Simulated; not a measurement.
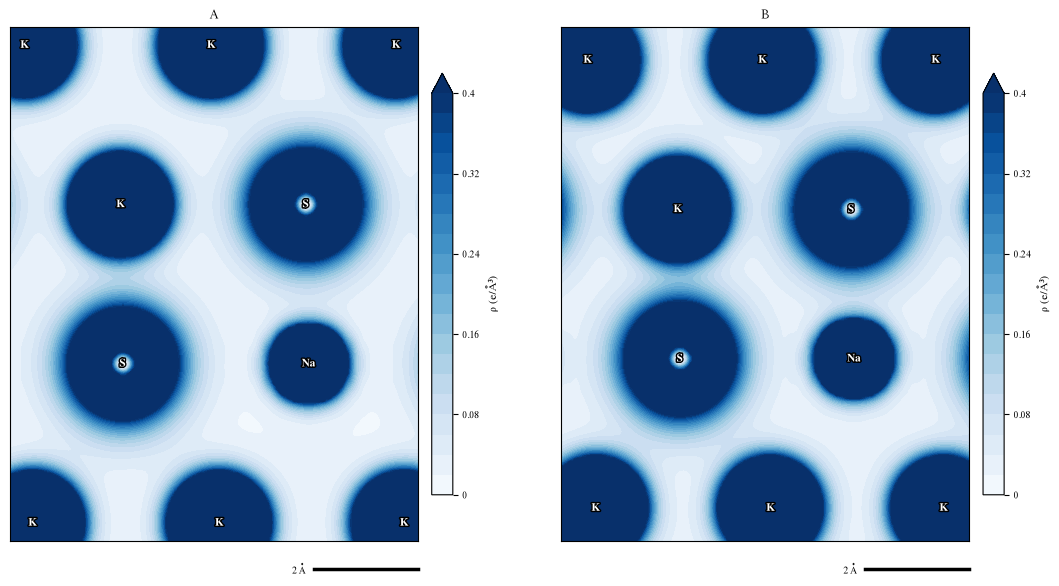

K$_{3}$NaS$_{2}$. The valence electron density of two cells that differ in size, on the (110) plane of each (indices in the axes of the calculation cell), at one length scale and on one colour scale; one has 22.8 and the other 27.8 Å³ an atom.

All numbers below come from DFT LDA, scalar-relativistic, plane waves, PAW.

Which is the denser cell? Describe the effect of the change.

Answer. Panel B is the smaller cell, by 18 % in volume. From the larger cell to the smaller, Na–S goes from 3.06 to 2.87 Å, and the density at its midpoint from 0.12 to 0.16 e/Å³; the pressure goes from −3.1 to 1.9 GPa; the Kohn–Sham gap goes from 1.5 eV to 2.3 eV.

Run times: of two timed runs behind this (LDA single point), the shorter took 18 s of wall time and the longer 23 s, on one thread of Intel Xeon 6975P-C (Granite Rapids). Shared hosts; development build.
